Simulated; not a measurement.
# KI (Pm-3m): phonons and vibrational spectra, part 3 of 3

Wanted: phonon frequencies of KI (Pm-3m) and what follows from them.

DFT LDA, scalar-relativistic, plane waves, PAW; PAW set soft_1.

So far. Step 4 (Relaxing to small forces for the phonons): The forces vanish by symmetry and the pressure is -0.010 GPa, within the tolerances set. The cell now holds 35.00 Å³/atom. Step 5 (Linear response at the zone centre): Before it was imposed, the acoustic sum rule was missed by 1.8e-5 eV/Å² and the charge sum rule by 6.6e-4 e. Small misses are needed for a sound result but don't prove that mesh and cutoff are converged. The relaxed cell has a = 4.121 Å (conventional setting).

## (6) Phonons on a q mesh

Stability and thermal properties need the whole zone. Linear response on a 4×4×4 q mesh gives force constants as far as a supercell of that size would, and the tensors from the zone-centre run are typed in so that the long-range dipole term is interpolated apart.

input.yaml

```yaml
crystal:
  lattice:
    - [4.1212982308, 0.0, 0.0]
    - [0.0, 4.1212982308, 0.0]
    - [0.0, 0.0, 4.1212982308]
  atoms:
    - { symbol: K, position: [0.0, 0.0, 0.0] }
    - { symbol: I, position: [0.5, 0.5, 0.5] }
kpoints:
  mp_grid: { grid: [8, 8, 8] }
hamiltonian:
  xc: lda
  pseudopotentials: { kind: paw, paw: { folder: soft_1 }, xc_functional: pbe }
scf:
  occupations: { method: fixed }
output:
  eigenvalues: true
phonons:
  method: dfpt
  qmesh: [4, 4, 4]
  temperatures: { t_max: 1000, t_step: 50 }
  qpath:
    path:
      - [[0.0, 0.0, 0.0], [0.0, 0.5, 0.0], [0.5, 0.5, 0.0], [0.0, 0.0, 0.0], [0.5, 0.5, 0.5], [0.0, 0.5, 0.0]]
      - [[0.5, 0.5, 0.5], [0.5, 0.5, 0.0]]
    npoints: 10
  non_analytic_term:
    high_frequency_dielectric_tensor: [[3.5745, 0.0, 0.0], [0.0, 3.5745, 0.0], [0.0, 0.0, 3.5745]]
    born_effective_charges:
      - { species: K, tensor: [[1.2233, 0.0, 0.0], [0.0, 1.2233, 0.0], [0.0, 0.0, 1.2233]] }
      - { species: I, tensor: [[-1.2233, 0.0, 0.0], [0.0, -1.2233, 0.0], [0.0, 0.0, -1.2233]] }
    source: "zone-centre run at this cell"
```

Command:

```sh
dft run input.yaml --threads 4 --pin off --max-ram 10240MiB --backend cpu --events-out ev --progress --plain --runs-dir out
```

Numbers of over 12 decimals in the logs are rounded to 6 here.

What it wrote:

```text
[...]
Crystal: 2 atoms, lattice volume = 70.001 Å³
Basis set: ecut = 420 eV, 1357 PW (Γ), exchange–correlation on 60×60×60 points (8 copies of the dense FFT grid, shifted against one another)
Bands: 17, of which v1, the nominal top of the filled ones, is band 13 counted from 1 (12 counted from 0)
Symmetry: 48 space group operations
k-points: 35 of 512
[...]
SCF iter   1: F=—  HF=-8856.382676 eV  |F-HF|=—  |Δ(HF+E_count)|=         —  Δρ=4.63e-2  dr2=3.00e0  ethr=3.10e-3  ⟨swp⟩=4.2  Hψ=2695  notcnv=0  defer=51
[...]
SCF iter   9: F=-8855.113114 eV  HF=-8855.113114 eV  |F-HF|=1.09e-11  |Δ(HF+E_count)|=  4.07e-10  Δρ=1.23e-7  dr2=8.65e-12  ethr=1.00e-12  ⟨swp⟩=10.9  Hψ=4822  notcnv=0
SCF 1 converged in 9 iterations: F = -8855.113114 eV  dr2 = 8.65e-12
[...]
NSCF: frozen V_eff on 35 k-points
[...]
DFPT response loops at q = (0, 0, 0) (fractional): preconditioner auto → none (the input reference at scf.mixing.eps_inf says where Resta's filter doesn't serve); β = 0.50; Broyden in place of MSR1
[...]
SCF converged after 9 iterations
Free energy (F): -8855.113114 eV
[...]
Internal energy: -8855.113114 eV  (E = F + TS)
E sigma→0 (E₀):  -8855.113114 eV
Fermi energy:    4.893675 eV
[...]
--- Band table (eV; the first three rows and the last of 35) ---
  k-point 0: bands = [... 9 lower, -6.7266, 4.4536, 4.4536, 4.4536, 8.2159, 9.1788, 9.1788, 13.2545]
  k-point 1: bands = [... 9 lower, -6.6380, 3.9361, 4.4615, 4.4615, 8.6138, 9.2998, 9.6808, 13.1931]
  k-point 2: bands = [... 9 lower, -6.4459, 3.0228, 4.4802, 4.4802, 9.2894, 9.6569, 10.9225, 13.1282]
  k-point 34: bands = [... 9 lower, -6.0075, 2.8036, 2.8036, 2.8036, 10.3878, 10.3878, 10.3878, 13.9785]
--- Phonons (Γ-DFPT): 2 representative perturbations + reference (Σ response iterations 6) ---
  ASR residual: 1.722e-5 → 0.000e0 eV/Å²; symmetrization residual: 2.352e-6 eV/Å²
  ASR residual per site (eV/Å²): 9.23e-7 1.72e-5
  Γ frequencies (cm⁻¹): 0.00 0.00 0.00 88.12 88.12 88.12
--- Phonons (arbitrary-q DFPT): 10 irreducible q on the 4×4×4 mesh ---
  q = [0.0000, 0.0000, 0.0000] (star 1, of the zone-centre solve; hermiticity 5.51e-6, symmetrization 5.90e-11): -0.00 -0.00 -0.00 88.12 88.12 88.12
  q = [0.0000, 0.0000, 0.2500] (star 6, 4 solved perturbations in 640 linear systems a pass and spin channel, the states on 200 of 512 k-point pairs; hermiticity 3.28e-6, symmetrization 1.49e-11): 24.08 24.08 58.91 81.87 81.87 135.44
[...]
q = [0.0000, 0.2500, -0.5000] (star 12, 6 solved perturbations on 200 of 512 k-point pairs; hermiticity 3.07e-6, symmetrization 1.69e-13): 33.60 61.03 70.40 71.41 95.77 117.77
[...]
sum rule: each row above includes the acoustic sum rule's correction from the zone centre's row sums; it moved no ω² by more than (0.19 cm⁻¹)²
  mesh force constants: q→R imaginary residual 1.56e-18; ASR residual 1.722e-5 → 0.000e0 eV/Å²; symmetrization residual 6.661e-16 eV/Å²
  interpolated dispersion: 63 rows × 6 modes
  density of states and harmonic sums: on the 16×16×16 q-mesh, interpolated from the force constants of a 4×4×4 supercell (with the dipole–dipole term of supplied tensors)
  largest difference from the sums on the solved wave vectors: F 1.17e-2 eV, S 1.57e-5 and C_V 3.97e-6 eV/K
  zero-point energy: 0.028164 eV/cell   skipped modes (ω ≤ 0): 3   left out of the sums: 1.22e-4 of the cell's modes: C_V's classical limit lies that fraction below 3 k_B per atom; for a crystal, a wire or a layer, F and S can be off by more, and a phonons.interpolated_qmesh denser along its periods is the remedy for the sampling
```

Elapsed: 92 s, on 4 threads of Intel Xeon Platinum 8488C (Sapphire Rapids), shared host; peak memory 1.1 GiB; 5.8 min of CPU time.

Numbers from this step:

- sum-rule residual before enforcement: 1.72e-5 eV/Å²
- lowest frequency on the path: 0 cm⁻¹
- highest frequency on the path or at a solved wavevector: 137.5 cm⁻¹
- mean frequency: 75.7 cm⁻¹
- Debye temperature (second moment): 149 K
- logarithmic mean frequency: 70.4 cm⁻¹
- lowest mode on the q mesh (acoustic modes at Γ apart): 24.08 cm⁻¹
- zero-point energy per atom: 14.08 meV
- heat capacity at 300 K: 24.64 J/(mol atoms K)
- vibrational entropy at 300 K: 52.19 J/(mol atoms K)

Frequencies (cm⁻¹) solved at each irreducible wavevector; negative means imaginary. Frequencies by wavevector, by row:

| q in reciprocal lattice units | star | mode 1 | mode 2 | mode 3 | mode 4 | mode 5 | mode 6 |
| --- | --- | --- | --- | --- | --- | --- | --- |
| 0 0 0 | 1 | 0 | 0 | 0 | 88.1 | 88.1 | 88.1 |
| 0 0 0.25 | 6 | 24.1 | 24.1 | 58.9 | 81.9 | 81.9 | 135.4 |
| 0 0 -0.5 | 3 | 37.9 | 37.9 | 73.1 | 73.1 | 81.9 | 137.5 |
| 0 0.25 0.25 | 12 | 28.6 | 50.3 | 66.7 | 77.2 | 98.8 | 113.9 |
| 0 0.25 -0.5 | 12 | 33.6 | 61 | 70.4 | 71.4 | 95.8 | 117.8 |
| 0 -0.5 -0.5 | 3 | 28.1 | 65.7 | 65.7 | 69.7 | 108.4 | 108.4 |
| 0.25 0.25 0.25 | 8 | 54.5 | 54.5 | 66.9 | 94.2 | 94.2 | 101.4 |
| 0.25 0.25 -0.5 | 12 | 58.9 | 59.5 | 68.7 | 88.5 | 94.4 | 109.4 |
| 0.25 -0.5 -0.5 | 6 | 57.5 | 68.7 | 68.7 | 88 | 105.4 | 105.4 |
| -0.5 -0.5 -0.5 | 1 | 71.6 | 71.6 | 71.6 | 102.4 | 102.4 | 102.4 |

Interpolated from a 4×4×4 q mesh, with the LO-TO term (at Γ the limit along the path; where Γ stands inside the path, tables give the limit on arrival). The phonon branches at the labelled points (cm⁻¹):

| point | branch 1 | branch 2 | branch 3 | branch 4 | branch 5 | branch 6 |
| --- | --- | --- | --- | --- | --- | --- |
| Γ | 0 | 0 | 0 | 88 | 88 | 133 |
| X | 38 | 38 | 73 | 73 | 82 | 138 |
| M | 28 | 66 | 66 | 70 | 108 | 108 |
| Γ | 0 | 0 | 0 | 88 | 88 | 133 |
| R | 72 | 72 | 72 | 102 | 102 | 102 |
| X | 38 | 38 | 73 | 73 | 82 | 138 |
| jump to R | 72 | 72 | 72 | 102 | 102 | 102 |
| M | 28 | 66 | 66 | 70 | 108 | 108 |

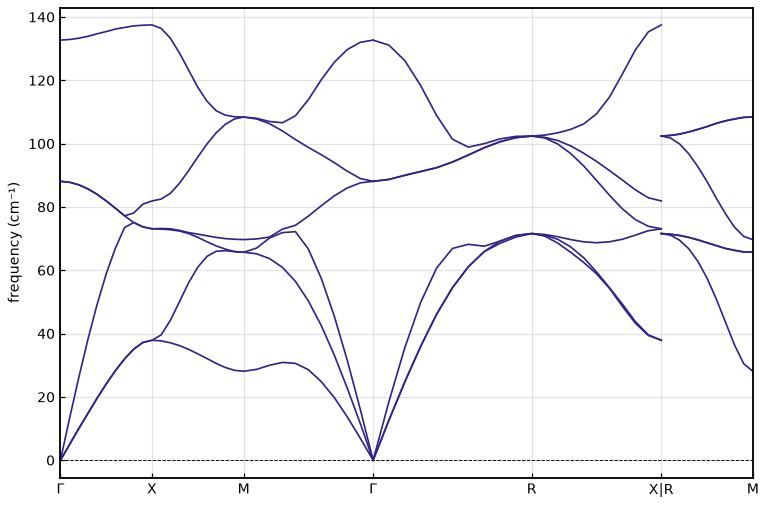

Phonon branches along the path.

The phonon density of states has structure finer than the step of the table below, so its rows give means over 5 cm⁻¹, whole bins alone (the curve runs from 1 to 137 cm⁻¹). Peaks (cm⁻¹: height): 69.0: 0.225.

Tetrahedra on a 16×16×16 mesh, mean over bins of 2 cm-1. Interpolated from a 4×4×4 q mesh. Table of phonon density of states by wavenumber; means over each step:

| wavenumber (cm⁻¹) | phonon density of states (1/cm⁻¹/cell) |
| --- | --- |
| 5 | 3.4e-4 |
| 10 | 0.00133 |
| 15 | 0.00354 |
| 20 | 0.00740 |
| 25 | 0.0131 |
| 30 | 0.0327 |
| 35 | 0.0548 |
| 40 | 0.0485 |
| 45 | 0.0425 |
| 50 | 0.0432 |
| 55 | 0.0464 |
| 60 | 0.0561 |
| 65 | 0.0859 |
| 70 | 0.160 |
| 75 | 0.0692 |
| 80 | 0.0590 |
| 85 | 0.0648 |
| 90 | 0.0623 |
| 95 | 0.0617 |
| 100 | 0.0629 |
| 105 | 0.0780 |
| 110 | 0.0487 |
| 115 | 0.0268 |
| 120 | 0.0221 |
| 125 | 0.0202 |
| 130 | 0.0190 |

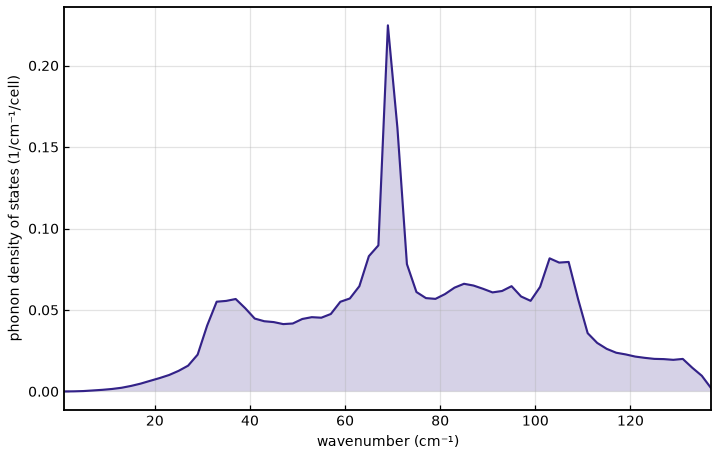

Phonon density of states, plotted against wavenumber.

The partial phonon density of states has structure finer than the step of the table below, so its rows give means over 10 cm⁻¹, whole bins alone (the curve runs from -10 to 152 cm⁻¹). Peaks (cm⁻¹: height): I 35.7: 0.0540, 46.9: 0.0501, 57.1: 0.0589, 69.3: 0.131; K 87.6: 0.0571, 104.8: 0.0724.

Phonopy on the run's constants, 13x13x13 mesh, Gaussian sigma 2.0 cm-1. Interpolated from a 4×4×4 q mesh. Table of partial phonon density of states by wavenumber; means over each step; values in 1/cm⁻¹/cell:

| wavenumber (cm⁻¹) | I | K |
| --- | --- | --- |
| 0 | 1.5e-4 | 4.5e-5 |
| 10 | 0.00124 | 3.5e-4 |
| 20 | 0.00668 | 0.00166 |
| 30 | 0.0303 | 0.00334 |
| 40 | 0.0430 | 0.00370 |
| 50 | 0.0381 | 0.00343 |
| 60 | 0.0555 | 0.00558 |
| 70 | 0.0879 | 0.0366 |
| 80 | 0.0109 | 0.0497 |
| 90 | 0.0117 | 0.0513 |
| 100 | 0.00796 | 0.0587 |
| 110 | 0.00373 | 0.0471 |
| 120 | 0.00134 | 0.0206 |
| 130 | 0.00151 | 0.0157 |
| 140 | 1.3e-4 | 0.00222 |

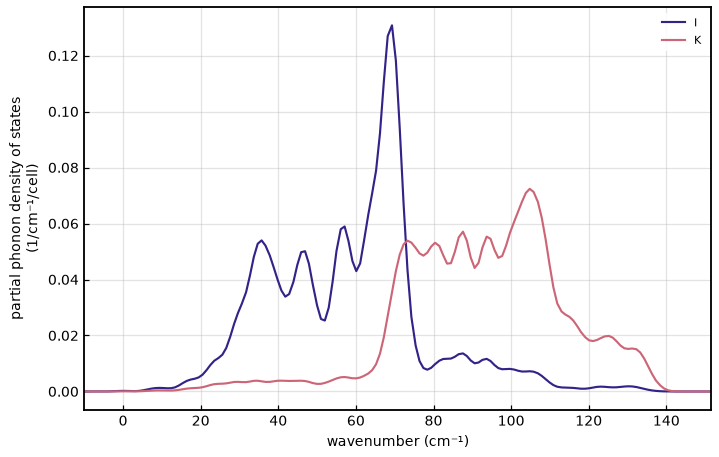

Partial phonon density of states against wavenumber.

Second derivatives of the energy by pair, one row for each kind of neighbour of each atom listed. Each entry sums the pair over the periodic images of the supercell that the q mesh stands for, and in a polar crystal it holds the long-range dipole part too. Force constants by pair, by row:

| atom | neighbour | distance (Å) | third of the trace (eV/Å²) | along the pair's line (eV/Å²) |
| --- | --- | --- | --- | --- |
| K1 | itself | 0 | 1.293 | – |
| K1 | I | 3.569 | -0.1408 | -0.2741 |
| K1 | K | 4.121 | -0.0145 | -0.2431 |
| K1 | K | 5.828 | -4.00e-4 | -0.0602 |
| K1 | I | 6.834 | 0.004 | 0.0418 |
| K1 | K | 7.138 | -0.0188 | -0.0557 |
| I2 | itself | 0 | 1.786 | – |
| I2 | K | 3.569 | -0.1408 | -0.2741 |
| I2 | I | 4.121 | -0.1066 | -0.5127 |
| I2 | I | 5.828 | 4.00e-4 | -0.0397 |
| I2 | K | 6.834 | 0.004 | 0.0418 |
| I2 | I | 7.138 | -0.0065 | -0.0327 |

Harmonic thermodynamic functions per atom, from the density of states. Interpolated from a 4×4×4 q mesh. Thermodynamic functions, by row:

| T (K) | F_vib (meV/atom) | S (J/mol-atom/K) | C_V (J/mol-atom/K) |
| --- | --- | --- | --- |
| 0 | 14.08 | 0 | 0 |
| 50 | 11.83 | 12.04 | 16.91 |
| 100 | 1.73 | 25.96 | 22.41 |
| 200 | -34.48 | 42.26 | 24.26 |
| 300 | -83.76 | 52.19 | 24.64 |
| 400 | -141.7 | 59.29 | 24.77 |
| 500 | -206.1 | 64.83 | 24.83 |
| 600 | -275.7 | 69.36 | 24.86 |
| 700 | -349.7 | 73.19 | 24.88 |
| 800 | -427.3 | 76.52 | 24.9 |
| 900 | -508.1 | 79.45 | 24.91 |
| 1000 | -591.9 | 82.07 | 24.91 |

Harmonic mean-square displacement, third of the trace. Interpolated from a 4×4×4 q mesh. Mean square displacements, by row:

| T (K) | K1 U_eq (Å²) | I2 U_eq (Å²) |
| --- | --- | --- |
| 0 | 0.00505 | 0.0026 |
| 100 | 0.01104 | 0.009 |
| 300 | 0.03045 | 0.02616 |
| 600 | 0.06038 | 0.05215 |

Symmetry leaves 10 wavevectors to solve. The lowest mode among them, the acoustic zeros apart, lies at q = (0, 0, 0.25) and is real, 24.1 cm⁻¹.

## (7) The same by displaced supercells

Finite displacements in a 2×2×2 supercell give force constants from forces alone. They are exact at the wavevectors that the supercell holds, where they check the linear-response result.

Edit input.yaml of step 6 so:

```diff
@@ -18,4 +18,4 @@
 phonons:
-  method: dfpt
-  qmesh: [4, 4, 4]
+  method: fd
+  supercell: [2, 2, 2]
   temperatures: { t_max: 1000, t_step: 50 }
```

What it wrote:

```text
[...]
Crystal: 16 atoms, lattice volume = 560.005 Å³
Basis set: ecut = 420 eV, 11019 PW (Γ)
Bands: 125, of which v1, the nominal top of the filled ones, is band 104 counted from 1 (103 counted from 0)
Symmetry: 384 space group operations
k-points: 10 of 64
[...]
SCF iter   1: F=—  HF=-70840.904909 eV  |F-HF|=—  |Δ(HF+E_count)|=         —  Δρ=8.79e-8  dr2=4.07e-11  ethr=1.00e-12  ⟨swp⟩=3.0  Hψ=3173  notcnv=0
[...]
SCF iter   2: F=-70840.904909 eV  HF=-70840.904909 eV  |F-HF|=1.46e-11  |Δ(HF+E_count)|=    0.00e0  Δρ=5.19e-8  dr2=1.57e-11  ethr=1.00e-12  ⟨swp⟩=3.0  Hψ=2697  notcnv=0
SCF 1 converged in 2 iterations: F = -70840.904909 eV  dr2 = 1.57e-11
[...]
Symmetry: 6 space group operations
k-points: 13 of 64 (time reversal used)
[...]
SCF iter   1: F=—  HF=-70840.904914 eV  |F-HF|=—  |Δ(HF+E_count)|=         —  Δρ=4.98e-5  dr2=2.31e-5  ethr=3.00e-9  ⟨swp⟩=3.0  Hψ=5780  notcnv=0  defer=178
eigensolver tolerance schedule calibrated: the retry pair's looser diagonalisation under-reported the residual by θ = 0.73 (0.12/decade); ethr = c·dr2/N_el runs at the constant in force after the calibration composes with the one it found (an armed cap, an earlier calibration), c = 6.8e-2
SCF iter   2: F=—  HF=-70840.904906 eV  |F-HF|=—  |Δ(HF+E_count)|=   7.82e-6  Δρ=1.24e-5  dr2=2.01e-6  ethr=3.00e-9  ⟨swp⟩=2.4  Hψ=2286  notcnv=0  defer=176
[...]
SCF iter   7: F=-70840.904905 eV  HF=-70840.904905 eV  |F-HF|=1.46e-11  |Δ(HF+E_count)|=    0.00e0  Δρ=8.48e-9  dr2=3.32e-13  ethr=1.00e-12  ⟨swp⟩=6.0  Hψ=6625  notcnv=0
SCF 2 converged in 7 iterations: F = -70840.904905 eV  dr2 = 3.32e-13
[...]
SCF iter   7: F=-70840.904904 eV  HF=-70840.904904 eV  |F-HF|=0.00e0  |Δ(HF+E_count)|=  1.46e-11  Δρ=9.63e-9  dr2=5.72e-13  ethr=1.00e-12  ⟨swp⟩=5.9  Hψ=6669  notcnv=0
SCF 3 converged in 7 iterations: F = -70840.904904 eV  dr2 = 5.72e-13
SCF converged after 2 iterations
Free energy (F): -70840.904909 eV
[...]
Internal energy: -70840.904909 eV  (E = F + TS)
E sigma→0 (E₀):  -70840.904909 eV
Fermi energy:    4.893675 eV
[...]
--- Band table (eV; the first three rows and the last of 10) ---
  k-point 0: bands = [... 100 lower, 4.5055, 4.8937, 4.8937, 4.8937, 8.2159, 8.4264, 8.4264, 8.4264, ... 17 higher]
  k-point 1: bands = [... 100 lower, 4.5569, 4.5569, 4.8305, 4.8305, 8.6138, 8.6363, 8.7541, 8.7541, ... 17 higher]
  k-point 2: bands = [... 100 lower, 4.6879, 4.6879, 4.6879, 4.6879, 9.2151, 9.2151, 9.2894, 9.2894, ... 17 higher]
  k-point 9: bands = [... 100 lower, 3.4881, 3.4881, 3.4881, 3.4881, 10.8100, 10.8100, 10.8100, 10.8100, ... 17 higher]
--- Phonons: 2 displaced members + reference (amplitude 0.0025 Å, Σ member SCF iterations 14) ---
  symmetry images taken by strict's conditions (phonons.symmetry_images: auto; settled by no image being taken that strict refuses)
  ASR residual: 1.935e-4 → 0.000e0 eV/Å²; symmetrization residual: 2.351e-5 eV/Å²
  largest component of a force at the reference: 1.0e-28 eV/Å
  ASR residual per site (eV/Å²): 1.94e-4 4.97e-5
  Γ frequencies (cm⁻¹): 0.00 0.00 0.00 88.11 88.11 88.11
[...]
```

Elapsed: 23 s, on 4 threads; peak memory 1.9 GiB.

Numbers from this step:

- atoms in the supercell: 16
- sum-rule residual before enforcement: 1.94e-4 eV/Å²
- highest optical mode at the zone centre (no LO-TO term): 88.11 cm⁻¹
- lowest optical zone-centre mode: 88.11 cm⁻¹

Interpolated from a 2×2×2 supercell, rough between the solved points, with the LO-TO term (at Γ the limit along the path; where Γ stands inside the path, tables give the limit on arrival). Phonon branches along the path, in cm⁻¹:

(Unchanged from step 6.)

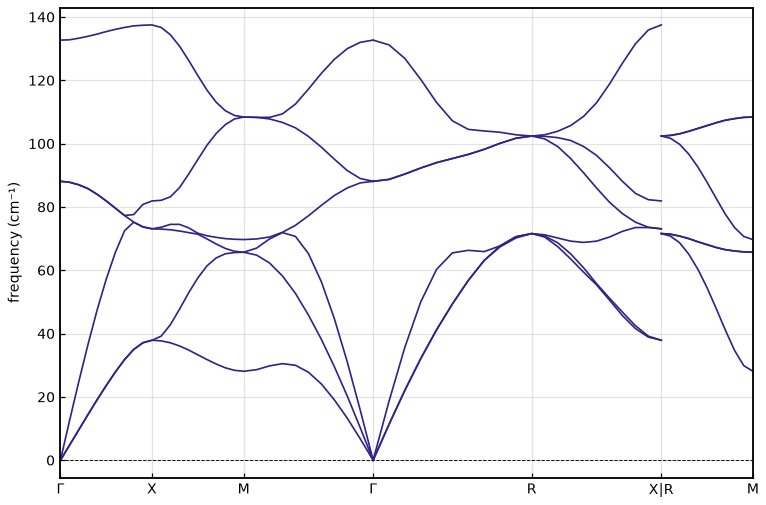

Phonon branches along the path.

Tetrahedra on a 16×16×16 mesh, mean over bins of 2 cm-1. Interpolated from a 2×2×2 supercell, rough between the solved points. The phonon density of states by wavenumber; read off at these points:

| wavenumber (cm⁻¹) | phonon density of states (1/cm⁻¹/cell) |
| --- | --- |
| 5.0 | 3.0e-4 |
| 10.0 | 0.00159 |
| 15.0 | 0.00436 |
| 20.0 | 0.00882 |
| 25.0 | 0.0155 |
| 30.0 | 0.0409 |
| 35.0 | 0.0616 |
| 37.0 | 0.0639 |
| 40.0 | 0.0523 |
| 45.0 | 0.0457 |
| 50.0 | 0.0456 |
| 55.0 | 0.0488 |
| 60.0 | 0.0521 |
| 65.0 | 0.0636 |
| 69.0 | 0.180 |
| 70.0 | 0.153 |
| 75.0 | 0.0743 |
| 80.0 | 0.0581 |
| 85.0 | 0.0614 |
| 90.0 | 0.0538 |
| 95.0 | 0.0528 |
| 100.0 | 0.0621 |
| 105.0 | 0.0718 |
| 110.0 | 0.0500 |
| 115.0 | 0.0324 |
| 120.0 | 0.0277 |
| 125.0 | 0.0254 |
| 130.0 | 0.0244 |
| 135.0 | 0.0126 |

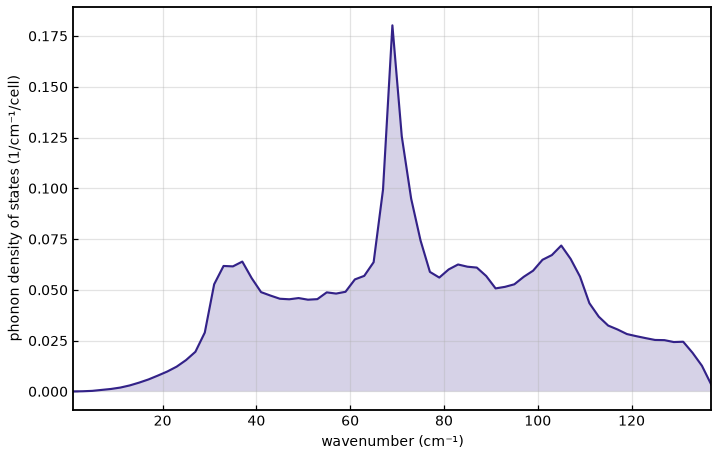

Phonon density of states against wavenumber.

At Γ the two methods differ by at most 0.0 cm⁻¹.

## (8) What came out

```yaml
space_group_after_relaxation_within_0p01_a: Pm-3m
volume_per_atom: 35.0 Å³
gap_on_the_k_mesh: 3.32 eV
highest_optical_mode_at_the_zone_centre_no_lo_to_term: 88.1 cm⁻¹
top_of_the_zone_centre_spectrum_with_the_field: 133 cm⁻¹
lowest_optical_zone_centre_mode: 88.1 cm⁻¹
mean_high_frequency_dielectric_constant: 3.57
mean_static_dielectric_constant: 8.11
largest_born_charge_third_of_the_trace: 1.22 e
lowest_mode_on_the_q_mesh_acoustic_modes_at_gamma_apart: 24.1 cm⁻¹
highest_frequency_on_the_path_or_at_a_solved_wavevector: 138 cm⁻¹
zero_point_energy_per_atom: 14.1 meV
heat_capacity_at_300_k: 24.6 J/(mol atoms K)
vibrational_entropy_at_300_k: 52.2 J/(mol atoms K)
debye_temperature_second_moment: 149 K
imaginary_modes_on_the_4x4x4_q_mesh: none
```

**Reading.** The structure is a minimum as far as tested: no mode is imaginary at the 10 irreducible wavevectors of the 4×4×4 mesh, and the softest away from the acoustic zeros lies at 24 cm⁻¹. Without the field, the optical modes at Γ form one degenerate level at 88 cm⁻¹. The highest mode in this list at Γ, 88.1 cm⁻¹, is mostly motion of K (76 % of the kinetic energy). With the macroscopic field of the longitudinal modes the top of the zone-centre spectrum lies at 133 cm⁻¹, against 88 cm⁻¹ without it. Lattice motion raises the mean dielectric constant from 3.575 to 8.107. The strongest infrared line is at 88 cm⁻¹. Finite displacements and linear response differ by 0.0 cm⁻¹ in the highest zone-centre mode. Spin-orbit coupling is left out, which can matter for the heavy elements here. The PAW files were made for PBE and serve the other functionals too. These are harmonic frequencies at zero temperature: anharmonic shifts, linewidths and thermal expansion are left out.

[Logs are printed without paths, hosts, clocks, repeated set-up lines and the standing remarks that a program may print on its own settings, such as how far it seeks lower states.]

[Hosts, paths, dates, database ids (printed as entryN), source tags and the programs' standing remarks are cut or masked in the printed files.]
